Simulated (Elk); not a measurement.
# BaFeO3: spin-resolved bands and density of states

Aim: the bands and densities of states of BaFeO3 in the lowest state of several starts.

Program: Elk 11.2.3 (patched build). Level of theory: PBE; all-electron APW+lo, Dirac cores, scalar-relativistic bands. Results are calculated unless marked as measured.

The database entry behind the starting cell differs from later determinations by our own check (an axis about 1.3 % long against later determinations), so it need not match the best structure at ambient conditions.

### Step 1. The structure

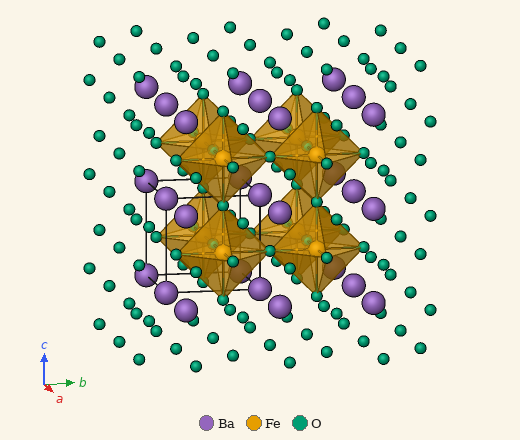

The cell as given, slightly off an axis (barium purple, iron orange, oxygen teal). 2×2×2 cells are drawn. Some periodic images of atoms are drawn too.

### Step 2. The magnetic state

Bands and densities of states are read from a converged potential, so the magnetic state comes first.

This is the lowest of the starts that converged (ferro +).

The last three numbers of an atom's line are a seed field in its sphere. It points against the wanted moment and shrinks by the factor reducebf each loop.

elk.in

```
tasks
  0
  33
  73

xctype
  20

reducebf
  0.6

epsengy
  1e-05

maxscl
  100

rgkmax
  7.0

nempty
  12

swidth
  0.003

lmaxi
  3

spinpol
  .true.

sppath
  './'

avec
  7.59669902100 0.00000000000 0.00000000000
  0.00000000000 7.59669902100 0.00000000000
  0.00000000000 0.00000000000 7.59669902100

atoms
  3
  'Ba.in'
  1
  0.0000000000 0.0000000000 0.0000000000   0.000000 0.000000 0.000000
  'Fe.in'
  1
  0.5000000000 0.5000000000 0.5000000000   0.000000 0.000000 -0.300000
  'O.in'
  3
  0.5000000000 0.5000000000 0.0000000000   0.000000 0.000000 0.000000
  0.0000000000 0.5000000000 0.5000000000   0.000000 0.000000 0.000000
  0.5000000000 0.0000000000 0.5000000000   0.000000 0.000000 0.000000

ngridk
  6 6 6

plot3d
  0 0 0
  1 0 0
  0 1 0
  0 0 1
  21 21 21
```

Run with:

```console
$ OMP_NUM_THREADS=4 elk
```

Numbers of over 12 decimals in the logs are rounded to 6 here.

The log of the run:

```text
┌─────────────────────────┐
│ Elk code version 11.2.3 │
└─────────────────────────┘

All units are atomic (Hartree, Bohr, etc.)

┌─────────────────────────────────────────────────┐
│ Ground-state run starting from atomic densities │
└─────────────────────────────────────────────────┘

Lattice vectors :
   7.596699021       0.000000000       0.000000000
   0.000000000       7.596699021       0.000000000
   0.000000000       0.000000000       7.596699021

Species : 1 (Ba)
 parameters loaded from : Ba.in
 name : barium
 nuclear charge    :   -56.00000000
 electronic charge :    56.00000000
 atomic mass :    250331.8071
 muffin-tin radius :    2.800000000
 number of radial points in muffin-tin :   1393
 inner part over the whole radius :   0.9950032293E-02
 number on inner part of muffin-tin    :    996
 approximate nuclear radius :   0.9171481901E-04
 number of mesh points to nuclear radius :    504
 atomic positions (lattice), magnetic fields (Cartesian) :
  1 :   0.00000000  0.00000000  0.00000000    0.00000000  0.00000000  0.00000000

Species : 2 (Fe)
 parameters loaded from : Fe.in
 name : iron
 nuclear charge    :   -26.00000000
 electronic charge :    26.00000000
 atomic mass :    101799.2075
 muffin-tin radius :    2.141914006
 number of radial points in muffin-tin :    993
 inner part over the whole radius :   0.9919286542E-02
 number on inner part of muffin-tin    :    698
 approximate nuclear radius :   0.7160107270E-04
 number of mesh points to nuclear radius :    334
 atomic positions (lattice), magnetic fields (Cartesian) :
  1 :   0.50000000  0.50000000  0.50000000    0.00000000  0.00000000 -0.30000000

Species : 3 (O)
 parameters loaded from : O.in
 name : oxygen
 nuclear charge    :   -8.000000000
 electronic charge :    8.000000000
 atomic mass :    29165.12205
 muffin-tin radius :    1.606435505
 number of radial points in muffin-tin :    593
 inner part over the whole radius :   0.9821042156E-02
 number on inner part of muffin-tin    :    406
 approximate nuclear radius :   0.5115538663E-04
 number of mesh points to nuclear radius :    174
 atomic positions (lattice), magnetic fields (Cartesian) :
  1 :   0.50000000  0.50000000  0.00000000    0.00000000  0.00000000  0.00000000
  2 :   0.00000000  0.50000000  0.50000000    0.00000000  0.00000000  0.00000000
  3 :   0.50000000  0.00000000  0.50000000    0.00000000  0.00000000  0.00000000

Total number of atoms per unit cell :    5
Total muffin-tin volume :    185.2095994
 ratio of muffin-tin to unit cell volume :   0.4224630518

Spin treatment :
 spin-polarised
 global magnetic field (Cartesian) :    0.000000000       0.000000000       0.000000000
 collinear magnetisation in z-direction

Number of Bravais lattice symmetries :   48
Number of crystal symmetries         :   48
Crystal has inversion symmetry
Real symmetric eigensolver will be used

k-point grid :      6     6     6
k-point offset :    0.000000000       0.000000000       0.000000000
k-point set is reduced with full crystal symmetry group
Total number of k-points :       20

Muffin-tin radius times maximum |G+k| :    7.000000000
 using average radius
Maximum |G+k| for APW functions       :    3.585617181
Maximum (1/2)|G+k|²                   :    6.428325284
Maximum |G| for potential and density :    12.00000000
Constant for pseudocharge density :    8
 order of it for each species :   15  15  15
 order of it for pair densities of each species (exact exchange by exxq0 0: 15) :   15  12   5
Radial integration step length :    1

G-vector grid sizes :     30    30    30
Number of G-vectors :    12893

Maximum angular momentum used for
 APW functions            :    8
 outer part of muffin-tin :    6
 inner part of muffin-tin :    3

Number of empty states         :     60
Total number of valence states :    176
Total number of core states    :     52

Third-order local-orbitals added for an l without core states : T
Total number of local-orbitals :     65

Exchange-correlation functional :     20     0     0
 Perdew-Burke-Ernzerhof, Phys. Rev. Lett. 77, 3865 (1996)
 gradient requirement :    1
 generalised gradient approximation (GGA)

Smearing type :    3
 Fermi-Dirac
Smearing width :   0.3000000000E-02
Effective electronic temperature (K) :    947.3250744

Mixing type :    3
 Broyden mixing, J. Phys. A: Math. Gen. 17, L317 (1984)

Kohn-Sham potential initialised from atomic data

┌──────────────────────────────┐
│ Self-consistent loop started │
└──────────────────────────────┘

┌─────────────────┐
│ Loop number : 1 │
└─────────────────┘

Energies :
 Fermi                       :     0.142541
 sum of occupied eigenvalues :     -5867.5843050207
 electron kinetic            :      10197.286118541
 core electron kinetic       :      9748.5345756472
 Coulomb                     :     -19556.095677615
 Coulomb potential           :     -15703.211872753
 nuclear-nuclear             :     -1027.0915150280
 electron-nuclear            :     -21375.637081662
 Hartree                     :      2846.6329190748
 Madelung                    :     -11704.489741239
 xc potential                :     -361.47023246570
 xc effective B-field        :    -0.284030
 external B-field            :      0.000000
 exchange                    :     -274.71640771727
 correlation                 :     -5.050162
 electron entropic           :    -0.71378597803610E-03
 total energy                :     -9638.5768422716
 (external B-field energy excluded from total)

Density of states at Fermi energy :    22.56501933
 (states/Hartree/unit cell)

Estimated indirect band gap :   0.7183082882E-02
 from k-point 16 to k-point 4
Estimated direct band gap   :   0.1134666373E-01
 at k-point 3

Charges :
 core                        :    52.00000000
 valence                     :    54.00000000
 interstitial                :    6.612128052
 muffin-tins (core leakage)
  species : 1 (Ba)
   atom 1                    :    53.61484325     (  0.5191472809E-05)
  species : 2 (Fe)
   atom 1                    :    22.87541659     ( -0.2192826773E-06)
  species : 3 (O)
   atom 1                    :    7.632537370     ( -0.1720431793E-06)
   atom 2                    :    7.632537370     ( -0.1720431793E-06)
   atom 3                    :    7.632537370     ( -0.1720431793E-06)
 total in muffin-tins        :    99.38787195
 total calculated charge     :    105.9995387
 total charge                :    106.0000000
 error                       :   0.4612710142E-03

Moments :
 interstitial                :   0.2184976927
 muffin-tins
  species : 1 (Ba)
   atom 1                    :   0.7934733766E-02
  species : 2 (Fe)
   atom 1                    :    3.596634067
  species : 3 (O)
   atom 1                    :   0.5172850947E-01
   atom 2                    :   0.5172850947E-01
   atom 3                    :   0.5172850947E-01
 total in muffin-tins        :    3.759754330
 total moment                :    3.978252022

[... earlier loops left out ...]

┌──────────────────┐
│ Loop number : 21 │
└──────────────────┘

Energies :
 Fermi                       :     0.243822
 sum of occupied eigenvalues :     -5853.5332758496
 electron kinetic            :      10203.406852138
 core electron kinetic       :      9748.0547367154
 Coulomb                     :     -19561.564594513
 Coulomb potential           :     -15692.338957934
 nuclear-nuclear             :     -1027.0915150280
 electron-nuclear            :     -21397.113664542
 Hartree                     :      2862.6405850568
 Madelung                    :     -11715.395115546
 xc potential                :     -364.38368526426
 xc effective B-field        :    -0.217485
 external B-field            :      0.000000
 exchange                    :     -274.81706802527
 correlation                 :     -5.077900
 electron entropic           :    -0.10585300546818E-02
 total energy                :     -9638.0537685273
 (external B-field energy excluded from total)

Density of states at Fermi energy :    34.52991220
 (states/Hartree/unit cell)

Estimated indirect band gap :   0.1150378758E-01
 from k-point 4 to k-point 7
Estimated direct band gap   :   0.1600683976E-01
 at k-point 5

Charges :
 core                        :    52.00000000
 valence                     :    54.00000000
 interstitial                :    6.799056015
 muffin-tins (core leakage)
  species : 1 (Ba)
   atom 1                    :    53.76126364     (  0.5076048026E-05)
  species : 2 (Fe)
   atom 1                    :    24.15550504     ( -0.2192831872E-06)
  species : 3 (O)
   atom 1                    :    7.094725102     ( -0.1695633687E-06)
   atom 2                    :    7.094725102     ( -0.1695633687E-06)
   atom 3                    :    7.094725102     ( -0.1695633687E-06)
 total in muffin-tins        :    99.20094399
 total calculated charge     :    105.9996863
 total charge                :    106.0000000
 error                       :   0.3136887909E-03

Moments :
 interstitial                :   0.1573642879
 muffin-tins
  species : 1 (Ba)
   atom 1                    :   0.1626825873E-01
  species : 2 (Fe)
   atom 1                    :    3.162895707
  species : 3 (O)
   atom 1                    :   0.1713403423
   atom 2                    :   0.1713403423
   atom 3                    :   0.1713403423
 total in muffin-tins        :    3.693184992
 total moment                :    3.850549280

┌──────────────────────────────┐
│ Self-consistent loop stopped │
└──────────────────────────────┘

Wrote STATE.OUT
```

Wall time 2.1 min (4 threads of Arm Neoverse V2, shared host); peak memory 0.5 GiB.

Spin moment in the muffin-tin sphere by atom:

```
atom  spin moment in the muffin-tin sphere (μB)
 Ba1                                       0.02
 Fe2                                       3.16
  O3                                       0.17
  O4                                       0.17
  O5                                       0.17
```

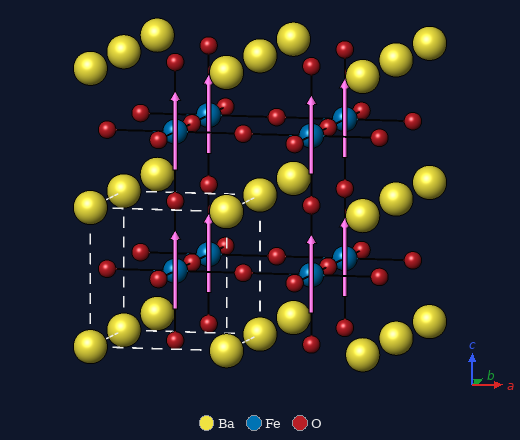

Spin moment in the muffin-tin sphere as arrows, the longest 3.16 μB. Up and down stand for the sign. Arrows give size and sign along the axis of quantisation, drawn up and down the page. 2×2×2 cells are drawn. Some periodic images of atoms are drawn too.

Numbers from this step:

| Quantity | Value |
| --- | --- |
| density of states at the Fermi level | 1.269 states/eV/cell |
| moment between the spheres | 0.1574 μB |
| magnetization | 3.851 μB |
| final state | ferromagnetic |

### Step 3. Bands and density of states

The potential is kept. Point names follow a standard table for this cell's lattice and can differ from other conventions. The density of states is interpolated from the levels on the mesh (so its value at the Fermi level can differ from the smeared one of the ground-state run), and the bands are solved anew along a path of special points.

elk.in: that of step 2 with these lines changed.

```diff
@@ -1,5 +1,5 @@
 tasks
-  0
-  33
-  73
+  10
+  20
+  15
 
@@ -47,3 +47,3 @@
   1
-  0.5000000000 0.5000000000 0.5000000000   0.000000 0.000000 -0.300000
+  0.5000000000 0.5000000000 0.5000000000   0.000000 0.000000 -0.000300
   'O.in'
@@ -57,7 +57,14 @@
 
-plot3d
-  0 0 0
-  1 0 0
-  0 1 0
-  0 0 1
-  21 21 21
+wplot
+  300 60 1
+  -0.35000 0.25000
+
+plot1d
+  7 84
+  0.00000000 0.00000000 0.00000000
+  0.00000000 0.50000000 0.00000000
+  0.50000000 0.50000000 0.00000000
+  0.00000000 0.00000000 0.00000000
+  0.50000000 0.50000000 0.50000000
+  0.00000000 0.50000000 0.00000000
+  0.50000000 0.50000000 0.50000000
```

Run with:

```console
$ OMP_NUM_THREADS=4 elk
```

The log of the run:

```text
┌─────────────────────────────────┐
│ Elk code version 11.2.3 started │
└─────────────────────────────────┘

Info(readinput): the functional depends on the density's gradient
 muffin-tin radial points multiplied by    2.00000
 (not where nrmtscf is given)

┌───────────────────┐
│ Current task : 10 │
└───────────────────┘
Info(checkmt): changed muffin-tin radius of species 2 (Fe) from   2.4000 to   2.1419
Info(checkmt): changed muffin-tin radius of species 3 (O) from   1.8000 to   1.6064

Info(writedos):
 Total density of states written to TDOS.OUT

 Partial density of states written to PDOS_Sss_Aaaaa.OUT
 for all species and atoms

 Spin-quantisation axis :    0.000000000       0.000000000       1.000000000

 Eigenvalues of a random matrix symmetrised with the site
 symmetries in the Yₗₘ basis written to ELMIREP.OUT for all
 species and atoms. Degenerate eigenvalues correspond to
 irreducible representations of each site symmetry group

 Interstitial density of states written to IDOS.OUT

 Fermi energy is at zero in plots

 DOS units are states/Hartree/unit cell

┌───────────────────┐
│ Current task : 20 │
└───────────────────┘

Info(bandstr):
 Band structure plot written to BAND.OUT

 Fermi energy is at zero in plot

 Vertex location lines written to BANDLINES.OUT

┌───────────────────┐
│ Current task : 15 │
└───────────────────┘

Info(writelsj):
 muffin-tin L, S and J expectation values written to LSJ.OUT

┌──────────────────┐
│ Elk code stopped │
└──────────────────┘
```

Elapsed: 76 s, on 4 threads; peak memory 0.83 GiB.

The electronic bands at the labelled points (eV, zero at the Fermi level; # counts the bands kept):

```
point  up #10  up #12  up #13  up #14  down #9  down #10  down #11  down #12
    Γ   -1.64   -0.74   -0.74   -0.74    -0.43     -0.21     -0.21     -0.21
    X   -1.41   -0.78   -0.78   -0.01    -1.12     -0.17      0.60      1.17
    M   -1.39   -1.21   -0.66    2.07    -0.23      1.08      1.08      1.23
    Γ   -1.64   -0.74   -0.74   -0.74    -0.43     -0.21     -0.21     -0.21
    R   -0.62   -0.62    2.08    2.08    -0.19      1.52      1.52      1.52
    X   -1.41   -0.78   -0.78   -0.01    -1.12     -0.17      0.60      1.17
    R   -0.62   -0.62    2.08    2.08    -0.19      1.52      1.52      1.52
```

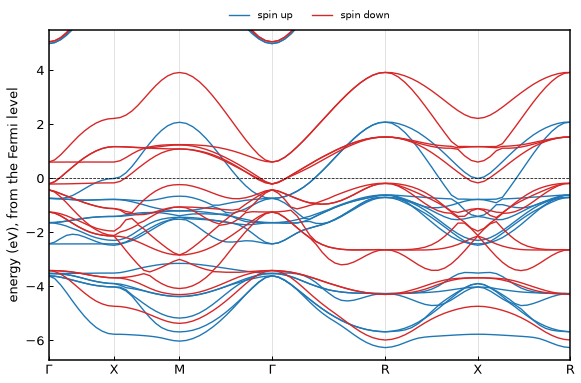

Electronic bands along the path; the two colours are the two spins.

The density of states has structure finer than the step of the table below, so its rows give means over 1 eV, whole bins alone (the curve runs from -9.52 to 6.75 eV). Peaks (eV: height): up -5.4: 2.27, -4.2: 6.39, -1.4: 6.55; down -3.6: 4.33, -2.6: 4.30, -1.1: 4.59, 1.1: 5.78; Ba1 p up -4.2: 0.226, -1.4: 0.103; Ba1 p down -3.5: 0.0584, -2.6: 0.272, -1.0: 0.101; Fe2 d up -5.4: 1.03, -4.2: 3.69, -3.5: 1.18, -1.3: 1.50.

Table of density of states by energy, zero at the Fermi level; means over each step; 7 of 8 lines; values in states/eV/cell:

```
energy (eV)      up    down  Ba1 p up  Ba1 p down  Fe2 d up  Fe2 d down  O3 p up
         -7       0       0         0           0         0           0        0
         -6   0.791  0.0609   0.00172      1.3e-5     0.247     0.00102    0.102
         -5    1.65   0.780    0.0167     0.00175     0.714      0.0788    0.178
         -4    3.28    2.11    0.0772      0.0233      1.72       0.400    0.266
         -3   0.277    1.66    5.3e-4      0.0708     0.134       0.288   0.0272
         -2    2.34    1.45    0.0340      0.0329     0.534       0.221    0.381
         -1    4.14    2.62    0.0755      0.0518     0.821       0.129    0.774
          0   0.676   0.785   0.00282     0.00190     0.234       0.347    0.108
          1   0.593    3.06    3.2e-4      0.0113     0.250        2.24   0.0877
          2   0.253   0.658    5.1e-6      2.9e-4     0.109       0.460   0.0403
          3       0   0.652         0      6.6e-5         0       0.414        0
          4       0   0.166         0           0         0       0.102        0
          5  0.0195  0.0120    3.1e-5      1.4e-5         0           0   1.7e-4
          6   0.253   0.219    9.4e-4      7.9e-4    3.0e-4      5.5e-4  0.00489
```

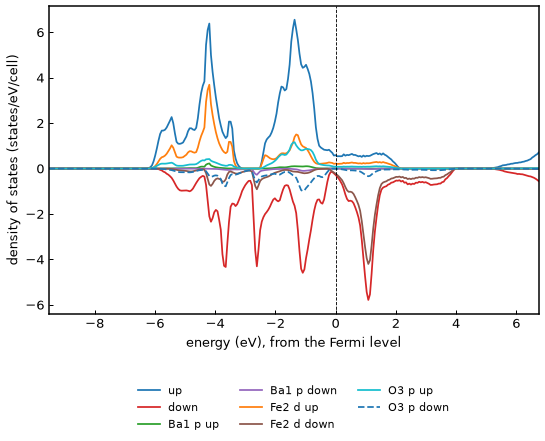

Density of states against energy. Down spins are drawn negative.

### Step 4. Results

| Item | Value |
| --- | --- |
| state | ferromagnetic |
| largest moment | 3.16 μB |

What this shows: Right at the Fermi level (the table gives means over its steps) the density of states is 0.59 states/eV a cell for spin up and 0.28 for spin down. Within the window shown, the centres of the Fe2 d states of the two spins lie 3.3 eV apart, a rough measure of the splitting of the spins. The state is the lowest of the starts that converged; no opposed start was among them. These are Kohn–Sham levels without spin–orbit coupling. With a GGA and lmaxo under 10 this build's totals carry angular errors that reach some ten meV an atom in oxides, so smaller differences are in doubt.

[Logs and program files are shortened in this print: banners, set-up blocks, solver, clock and traceback lines can be left out without a mark of their own.]

[Logs are printed without paths, hosts, clocks, repeated set-up lines and the standing remarks that a program may print on its own settings, such as how far it seeks lower states.]

[Hosts, paths, dates, database ids (printed as entryN), source tags and the programs' standing remarks are cut or masked in the printed files.]

[Where a cell is said to come from a database of computed structures, the database is the Materials Project.]
